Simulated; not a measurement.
# The crystal structure of AgI

AgI, tetragonal, space group I4̄m2 (No. 119), with a = 4.491 Å and c = 6.343 Å. Cell and atoms were relaxed with LDA.

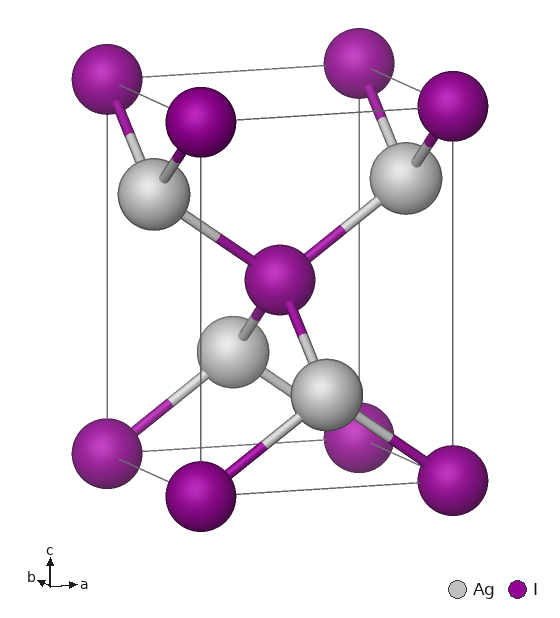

The picture shows more atoms than one cell owns: a corner is shared by eight cells, an edge by four and a face by two. That gives:

| element | place | drawn | share of each | atoms |
| --- | --- | --- | --- | --- |
| Ag | on a face | 4 | 1/2 | 2 |
| I | at a corner | 8 | 1/8 | 1 |
| I | inside | 1 | 1 | 1 |

So the cell holds 2 Ag and 2 I, which is two formula units of AgI.

Its volume is 127.92 Å³ and the atoms in it weigh 469.55 u, so the density is 469.55 × 1.6605 / 127.92 = 6.10 g/cm³.

The structure is taken as given: this run doesn't tell whether it is the form that the compound takes at room conditions.

Run time: 8.1 s on 2 threads of Arm Neoverse V2, shared host (cell relaxation, LDA, AgI, 2 atoms, k-mesh 8×8×8, cutoff 420 eV).
